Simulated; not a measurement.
# Where H_i (bond centre, by O) puts its levels in the gap of Li2O (Fm-3m)

Wanted: the transition levels of a hydrogen interstitial in Li2O (Fm-3m), from a cell of 81 host atoms with 1 H put in.

Main program and level: unnamed code; place-levels on PBEsol runs: charge-transition levels and formation energies with image-charge correction and potential alignment at the atomic sites; PAW set soft_1.

**1. The structure**

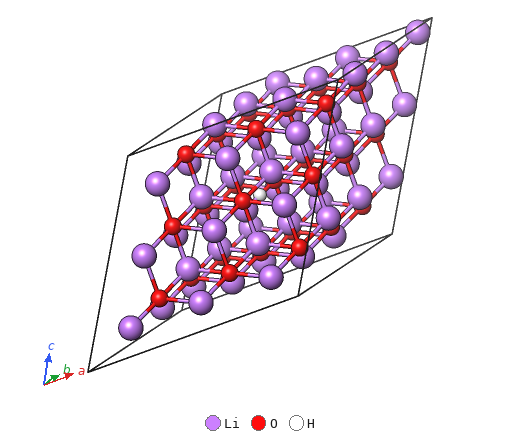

The starting structure, seen slightly off an axis (lithium purple, oxygen red, hydrogen white).

The cell holds 82 atoms: 54 Li, 27 O and 1 H. Cell: a = 9.712 Å, b = 9.712 Å, c = 9.712 Å, α = 60.0°, β = 60.0°, γ = 60.0°. It derives from Li2O (space group Fm-3m). Nearest the centre at fractional (0.625, 0.292, 0.625): H82 at 0.00 Å, O72 at 0.99 Å, Li31 at 0.99 Å, Li68 at 1.90 Å, Li44 at 1.90 Å, Li62 at 1.90 Å, Li40 at 2.49 Å, Li58 at 2.49 Å.

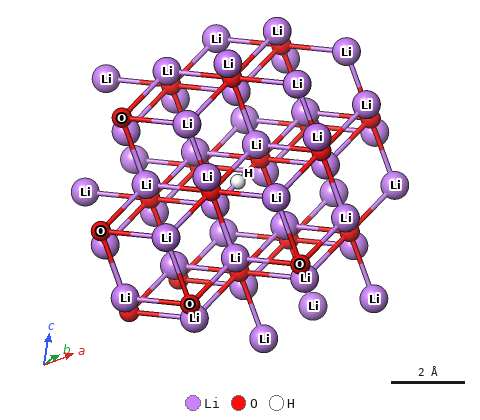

The atoms within 5 Å of the centre.

Screening for the image-charge correction: ε∞ = 2.94, ε0 = 7.44, from a response run on this crystal (DFPT, PBEsol) at that run's own cell.

The cell's shortest repeat is 9.7 Å.

**2. What was run first**

A transition level is the Fermi level at which two charge states cost the same, so each charge needs its own total energy, at its own relaxed structure.

Random displacements of about 0.05 Å break the site symmetry at the start, so that the relaxation can reach a distorted minimum if there is one. Forces are taken at one point at (¼, ¼, ¼). The cell holds 1 electron more than the neutral one, with a uniform background that keeps it neutral on the whole.

The sampling was tested on the host first: at the k-points planned (1x1x1 shifted 0.25 0.25 0.25) its energy lies 0.004 eV an atom from the dense-mesh value, under the bound of 0.02 eV set for this test; that bounds the host's error, not the defect's.

One of the inputs; charge, spin and start change from state to state.

qm1.relax/input.yaml reads:

```yaml
crystal:
  lattice:
    - [0.0, 6.86718926, 6.86718926]
    - [6.86718926, 0.0, 6.86718926]
    - [6.86718926, 6.86718926, 0.0]
  atoms:
    - { symbol: Li, position: [0.25, 0.25, 0.25] }
    - { symbol: Li, position: [0.08333333, 0.08333333, 0.08333333] }
[... 12 atom lines left out ...]
    - { symbol: O, position: [0.0, 0.33333333, 0.33333333] }
[... 15 atom lines left out ...]
    - { symbol: Li, position: [0.58333333, 0.25, 0.58333333] }
[... 2 atom lines left out ...]
    - { symbol: Li, position: [0.58333333, 0.25, 0.91666667] }
    - { symbol: Li, position: [0.41666667, 0.08333333, 0.75] }
[... 3 atom lines left out ...]
    - { symbol: O, position: [0.33333333, 0.33333333, 0.0] }
    - { symbol: Li, position: [0.58333333, 0.58333333, 0.58333333] }
    - { symbol: Li, position: [0.41666667, 0.41666667, 0.41666667] }
[... 2 atom lines left out ...]
    - { symbol: Li, position: [0.41666667, 0.41666667, 0.75] }
    - { symbol: O, position: [0.33333333, 0.33333333, 0.66666667] }
[... 8 atom lines left out ...]
    - { symbol: O, position: [0.33333333, 0.66666667, 0.66666667] }
[... 3 atom lines left out ...]
    - { symbol: Li, position: [0.91666667, 0.25, 0.58333333] }
    - { symbol: Li, position: [0.75, 0.08333333, 0.41666667] }
[... 2 atom lines left out ...]
    - { symbol: Li, position: [0.75, 0.08333333, 0.75] }
    - { symbol: O, position: [0.66666667, 0.0, 0.66666667] }
[... 4 atom lines left out ...]
    - { symbol: Li, position: [0.75, 0.41666667, 0.41666667] }
    - { symbol: O, position: [0.66666667, 0.33333333, 0.33333333] }
[... 1 atom line left out ...]
    - { symbol: Li, position: [0.75, 0.41666667, 0.75] }
    - { symbol: O, position: [0.66666667, 0.33333333, 0.66666667] }
[... 5 atom lines left out ...]
    - { symbol: O, position: [0.66666667, 0.66666667, 0.33333333] }
[... 3 atom lines left out ...]
    - { symbol: H, position: [0.625, 0.291667, 0.625] }
  host:
    repeats: [3, 3, 3]
    atoms:
      - { symbol: Li, position: [0.75, 0.75, 0.75] }
      - { symbol: Li, position: [0.25, 0.25, 0.25] }
      - { symbol: O, position: [0.0, 0.0, 0.0] }
total_charge: -1
basis:
  ecutwfc: 420
  xc_grid: 2
hamiltonian:
  xc: pbesol
  pseudopotentials: { kind: paw, paw: { folder: soft_1 }, xc_functional: pbe }
kpoints:
  mp_grid: { grid: [1, 1, 1], shift: [0.25, 0.25, 0.25] }
scf:
  occupations: { method: fixed }
  max_iter: 80
output:
  forces: true
  charged_corrections:
    epsilon: 2.94
    static_epsilon: 7.44
    defect_position: [0.625, 0.291667, 0.625]
relax:
  f_tol: 0.02
  max_steps: 80
  random_displacement: { amplitude: 0.05, seed: 870 }
checkpoint:
  write: "../qm1.relax.run"
  compress: false
  write_wavefunctions: true
  write_every: 100000
```

On the command line:

```
dft run input.yaml --threads 4 --pin off --max-ram 7536MiB --backend cpu --events-out ev --progress --plain --runs-dir out
```

The relaxed structure is kept and the sampling changed to a 2×2×2 shifted mesh.

The run of this state that the levels use, under PBEsol:

qm1.point/input.yaml reads:

```yaml
crystal:
  checkpoint: "../qm1.relax.run"
  host: checkpoint
total_charge: -1
basis:
  ecutwfc: 420
  xc_grid: 2
hamiltonian:
  xc: pbesol
  pseudopotentials: { kind: paw, paw: { folder: soft_1 }, xc_functional: pbe }
kpoints:
  mp_grid: { grid: [2, 2, 2], shift: [0.5, 0.5, 0.5] }
scf:
  occupations: { method: fermi_dirac, width: 0.01 }
  max_iter: 80
output:
  forces: true
  eigenvalues: true
  charged_corrections:
    epsilon: 2.94
    static_epsilon: 7.44
    defect_position: [0.625, 0.291667, 0.625]
  eigenstates: { localisation: true }
  populations: true
  band_densities: [{ bands: [v1, v1] }, { bands: [c1, c1] }]
  write_density: true
  write_potential: true
  volumetric_format: npy
  elf: true
checkpoint:
  read: "../qm1.relax.run"
  write: "../qm1.point.run"
  compress: false
  write_wavefunctions: false
  write_every: 100000
```

Relaxations under PBEsol at one point at (¼, ¼, ¼); times on 4 threads of Intel Xeon 6975P-C (Granite Rapids), shared host:

| charge | moment (μB) | occupations | outcome | steps | largest displacement against the far atoms (Å) | time |
| --- | --- | --- | --- | --- | --- | --- |
| −1 | 0 | fixed | converged | 17 | 1.89 | 45 s |
| 0 | 1 | fixed | converged | 14 | 1.89 | 71 s |
| +1 | 0 | fixed | converged | 10 | 0.89 | 28 s |

Single points under PBEsol at a 2×2×2 shifted mesh; times on 4 threads of Intel Xeon 6975P-C (Granite Rapids), shared host:

| charge | moment (μB) | occupations | outcome | time |
| --- | --- | --- | --- | --- |
| −1 | 0 | fermi-dirac | converged | 22 s |
| 0 | 1 | fermi-dirac | converged | 49 s |
| +1 | 0 | fermi-dirac | converged | 22 s |

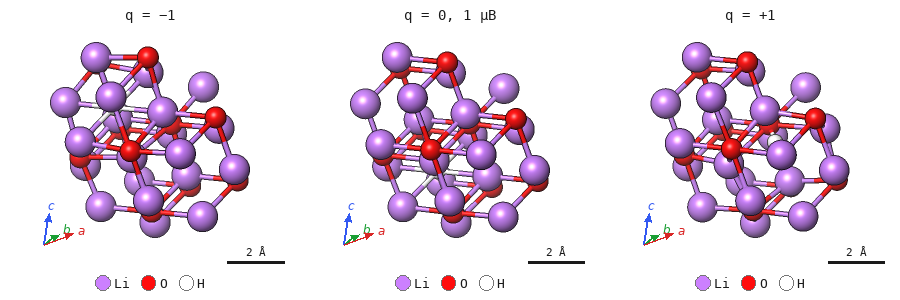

The structures near the centre after relaxation with PBEsol, by charge. H lies hidden behind other atoms in this view.

Distances (Å) from H82 to the nearest atoms after relaxation with PBEsol:

| charge | moment (μB) | 1. | 2. | 3. | 4. | 5. | 6. |
| --- | --- | --- | --- | --- | --- | --- | --- |
| −1 | 0 | Li 1.89 | Li 1.89 | Li 1.89 | Li 1.89 | Li 1.90 | Li 1.90 |
| 0 | 1 | Li 1.98 | Li 1.98 | Li 1.98 | Li 1.98 | Li 1.98 | Li 1.98 |
| +1 | 0 | O 0.98 | Li 1.85 | Li 1.86 | Li 1.86 | Li 1.88 | O 2.59 |

**3. place-levels, PBEsol**

A charged cell interacts with its images and the background, and its potential has another zero than the host's. place-levels removes the first by a point-charge model, screened by the static dielectric constant since the ions have relaxed around the charge, and the second by comparing potentials at atoms far from the defect.

The host is a run of the defect-free crystal in the same cutoffs, grids and k-points, so that basis and sampling errors cancel in part in the differences. The host is run in a cell of 3 atoms on a matching mesh. Its band edges are searched through the zone by a band path, so the gap is smaller than, or equal to, that on the mesh. Chemical potentials are energies per atom of H (H2 molecule), run with the same functional and cutoff.

levels.point.yaml reads:

```yaml
host:
  run: host.point.run
states: [qm1.point.run, q0_M1.point.run, qp1.point.run]
geometry_from:
  qm1.point.run: qm1.relax.run
  q0_M1.point.run: q0_M1.relax.run
  qp1.point.run: qp1.relax.run
  host.point.run: host.relax.run
chemical_potentials:
  H:
    energy: -15.609228
    dataset: "<sha256 of the dataset>"
epsilon: 2.94
static_epsilon: 7.44
vertical:
  - { from: qm1.point.run, to: qm1.point_neutral.run }
  - { from: qp1.point.run, to: qp1.point_neutral.run }
```

On the command line:

```
dft place-levels levels.point.yaml -- --threads 4 --pin off --max-ram 7536MiB
```

Numbers of over 12 decimals in the logs are rounded to 6 here.

The program printed:

```text
[... repeated set-up lines and file paths are left out, and long positions are rounded to six places ...]
(+1/0) 3.147 eV above the valence edge, 1.734 eV under the conduction edge; not on the lower envelope
(0/-1) 2.117 eV above the valence edge, 2.763 eV under the conduction edge; not on the lower envelope
(+1/-1) 2.632 eV above the valence edge, 2.248 eV under the conduction edge: charges between them are lowest nowhere
formation energy of charge +1: -0.946 eV with the Fermi level at the valence edge
formation energy of charge 0: +2.200 eV with the Fermi level at the valence edge
formation energy of charge -1: +4.317 eV with the Fermi level at the valence edge
vertical -1 to 0: no energy, since no alignment is typed
  the change from vertical[0].from (qm1.point.run) to vertical[0].to (qm1.point_neutral.run): by its potential at epsilon 2.94 it stands at 0.501 0.169 0.829, with an rms radius of about 2.2 Å (1.3 1.3 1.2 Å across the planes of the cell's vectors); [...]
vertical +1 to 0: no energy, since no alignment is typed
  the change from vertical[1].from (qp1.point.run) to vertical[1].to (qp1.point_neutral.run): by its potential at epsilon 2.94 it stands at 0.727 0.270 0.602, with an rms radius of about 3.4 Å (2.0 2.0 2.0 Å across the planes of the cell's vectors); [...]
  edges by pbesol, gap 4.880 eV; the host is sampled to repeats of 19.42 Å
  the defect's cells are sampled to repeats of 19.42 Å, like sampling
  charge +1: -26206.3999 eV with its correction of +0.348 eV, at epsilon 7.44, aligned at sites: +0.0253 eV, mean over 24 atomic sites at or beyond 4.86 Å from the defect at [0.6250, 0.2917, 0.6250], with +0.000000 for the charge's moments and without [...]
  charge 0: +0.000 eV for its dipole among its images, +0.008 omitted
  charge -1: -26195.2415 eV with its correction of +0.233 eV, at epsilon 7.44, aligned at sites: +0.0905 eV, mean over 24 atomic sites at or beyond 4.86 Å from the defect at [0.6250, 0.2917, 0.6250], with -0.018448 for the charge's moments and without [...]
  of states[2] (qp1.point.run): it parts from the run at its places by a charge that spreads by about 2 Å along one vector (1.4 Å or more is wide), by its potential at epsilon 2.94, taken for that of held ions (one typed too small widens it), where the cell [...]
  of states[0] (qm1.point.run): the far atoms show a dipole or second moment of the defect's charge, for which the correction takes or leaves out 0.203 eV: further moments aren't read, and the relaxed atoms' own pattern can pass for one, so compare a larger [...]
  of vertical[1].from (qp1.point.run): its displacements don't fall off away from the defect: farther atoms stand 0.015 Å off the host's places. [...]
  of vertical[1].to (qp1.point_neutral.run): its displacements don't fall off away from the defect: farther atoms stand 0.015 Å off the host's places. [...]
```

It took 0.25 s on 4 threads of Intel Xeon 6975P-C (Granite Rapids), shared host.

Levels between the charges placed, in eV above the valence top:

|  | gap (eV) | (+1/0) | (0/−1) |
| --- | --- | --- | --- |
| PBEsol | 4.88 | 3.15 | 2.12 |

Corrections by state:

| charge | moment (μB) | image terms and alignment (eV) | band filling (eV) | ε used | over the lowest of its charge, as the program ranks them, band filling apart (eV) |
| --- | --- | --- | --- | --- | --- |
| +1 | 0.0 | 0.348 | - | 7.44 | 0.000 |
| 0 | 1.0 | 0.000 | - | - | 0.000 |
| −1 | 0.0 | 0.233 | - | 7.44 | 0.000 |

The charged structures listed were also run neutral, and place-levels reads from each pair, by the potential or the spins, how wide the charge is by which they differ; that can be the carrier of either run.

| charge | rms radius (Å) | spread where it is widest against the cell (Å) | wide from (Å) | reading |
| --- | --- | --- | --- | --- |
| +1 | 3.4 | 1.99 | 1.37 | wide |
| −1 | 2.2 | 1.25 | 1.37 | narrow |

The neutral runs of these pairs need not share the spin of the lowest neutral state, and very wide values only mean spread over the cell.

From the program's caveats on the states, each cut to its opening words:

- charge +1: it parts from the run at its places by a charge that spreads by about 2 Å along one vector (1.4 Å or more is wide), by its potential at epsilon 2.94, taken for [...]
- charge +1: its displacements don't fall off away from the defect: farther atoms stand 0.015 Å off the host's places
- charge −1: the far atoms show a dipole or second moment of the defect's charge, for which the correction takes or leaves out 0.203 eV: further moments aren't read, and [...]

Chemical potentials of the elements' reference phases, run alike. Formation energies (elemental references), with the Fermi level at the valence top and at the conduction bottom (gap 4.88 eV):

| charge | at valence top (eV) | at conduction bottom (eV) | correction included (eV) |
| --- | --- | --- | --- |
| +1 | -0.95 | 3.93 | 0.35 |
| 0 | 2.20 | 2.20 | 0.00 |
| −1 | 4.32 | -0.56 | 0.23 |

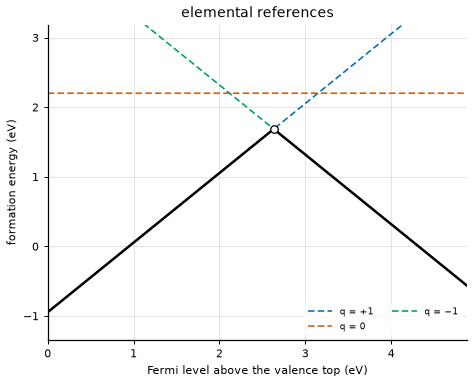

Formation energy against Fermi level; the thick line follows the lowest charge state and circles mark the transition levels.

**4. Effect of the sampling**

The relaxations' own energies give the levels at their sampling, for comparison.

levels.relax_mesh.yaml reads:

```yaml
host:
  run: host.relax.run
states: [qm1.relax.run, q0_M1.relax.run, qp1.relax.run]
chemical_potentials:
  H:
    energy: -15.609228
    dataset: "<sha256 of the dataset>"
```

On the command line:

```
dft place-levels levels.relax_mesh.yaml -- --threads 4 --pin off --max-ram 7536MiB
```

The program printed:

```text
[...]
formation energy of charge +1: -0.941 eV with the Fermi level at the valence edge
formation energy of charge 0: +2.197 eV with the Fermi level at the valence edge
formation energy of charge -1: +4.275 eV with the Fermi level at the valence edge
  edges by pbesol, gap 4.869 eV; the host is sampled to repeats of 9.71 Å
[... the lines on each state left out ...]
```

The job ended after 0.08 s (4 threads).

Levels between neighbouring charges, in eV above the valence top:

|  | gap (eV) | (+1/0) | (0/−1) |
| --- | --- | --- | --- |
| one point at (¼, ¼, ¼) | 4.87 | 3.14 | 2.08 |
| a 2×2×2 shifted mesh | 4.88 | 3.15 | 2.12 |

Going from one point at (¼, ¼, ¼) to a 2×2×2 shifted mesh moves the levels that carry no band-filling term by up to 0.04 eV and formation energies against the elements by up to 0.04 eV.

**5. A changed set-up**

In this try the input is made faulty on purpose, to show what that does.

A choice is tested by changing it alone.

levels.try0.yaml is levels.point.yaml with these lines changed:

```diff
-epsilon: 2.94
-static_epsilon: 7.44
+epsilon: 1.0001
+static_epsilon: 1.0001
```

On the command line:

```
dft place-levels levels.try0.yaml -- --threads 4 --pin off --max-ram 7536MiB
```

The program printed:

```text
(+1/0) 1.791 eV above the valence edge, 3.089 eV under the conduction edge
(0/-1) 3.474 eV above the valence edge, 1.407 eV under the conduction edge
formation energy of charge +1: +0.409 eV with the Fermi level at the valence edge
formation energy of charge 0: +2.200 eV with the Fermi level at the valence edge
formation energy of charge -1: +5.674 eV with the Fermi level at the valence edge
vertical -1 to 0: no energy, since no alignment is typed
vertical +1 to 0: no energy, since no alignment is typed
  edges by pbesol, gap 4.880 eV; the host is sampled to repeats of 19.42 Å
[... the lines on each state left out ...]
```

Run time: 0.25 s. Hardware: 4 threads of Intel Xeon 6975P-C (Granite Rapids), shared host.

The change: no screening of the image charge.

Levels in eV above the valence top; the changed ones are not the defect's:

|  | gap (eV) | (+1/0) | (0/−1) |
| --- | --- | --- | --- |
| changed | 4.88 | 1.79 | 3.47 |
| as set up | 4.88 | 3.15 | 2.12 |

The largest shift is 1.36 eV.

**6. Summary of results**

```json
{
  "gap of the host": "4.88 eV (PBEsol)",
  "level (plus 1/0)": "3.15 eV above the valence top, not a change between lowest states",
  "level (0/minus 1)": "2.12 eV above the valence top, not a change between lowest states",
  "level (plus 1/minus 1)": "2.63 eV above the valence top",
  "lowest of the charges placed, just above the valence top (0.02 eV)": "+1",
  "lowest of the charges placed, just below the conduction bottom (0.02 eV)": "−1",
  "lowest formation energy at mid-gap of the charges run, elemental references": "1.49 eV"
}
```

What this shows: Of the charges placed (−1, 0 and +1), the lowest changes at 2.63 eV (+1/−1) above the valence top, in a gap of 4.88 eV. (+1/−1) passes over charge 0, which lies 0.51 eV above the two there; a lower structure or spin state of it, if missed, would change that. Charges above +1 and below −1 were not placed, so these runs say nothing of levels that involve them. States placed: +1 at 0 μB; 0 at 1 μB; −1 at 0 μB. Other spin states or structures, where not listed, weren't placed. At charge −1, 0 and +1 the atom put in ends up to 1.9 Å from its starting place, so the name tells the start alone and the levels can join different sites. H is taken at its element; compounds, which aren't counted here, bound the chemical potentials and would shift these formation energies. Going from one point at (¼, ¼, ¼) to a 2×2×2 shifted mesh moves the levels that carry no band-filling term by up to 0.04 eV and formation energies against the elements by up to 0.04 eV. Keep in mind: PBEsol makes the gap too small and tends to spread out bound carriers; where a gas molecule sets a chemical potential or the host's formation energy, its binding is uncorrected.

[Logs are printed without paths, hosts, clocks, repeated set-up lines and the standing remarks that a program may print on its own settings, such as how far it seeks lower states.]

[Hosts, paths, dates, database ids (printed as entryN), source tags and the programs' standing remarks are cut or masked in the printed files.]

[Where a table of states has a column of steps, it counts the stored structures, which are thinned; the runs took as many ionic steps or more.]

[A defect's name tells the site on which it was built; relaxed atoms can leave that site.]

[For some hosts the program warned that the k-mesh of the response run may be too coarse for force constants and the static dielectric constant; such warnings are not shown here.]
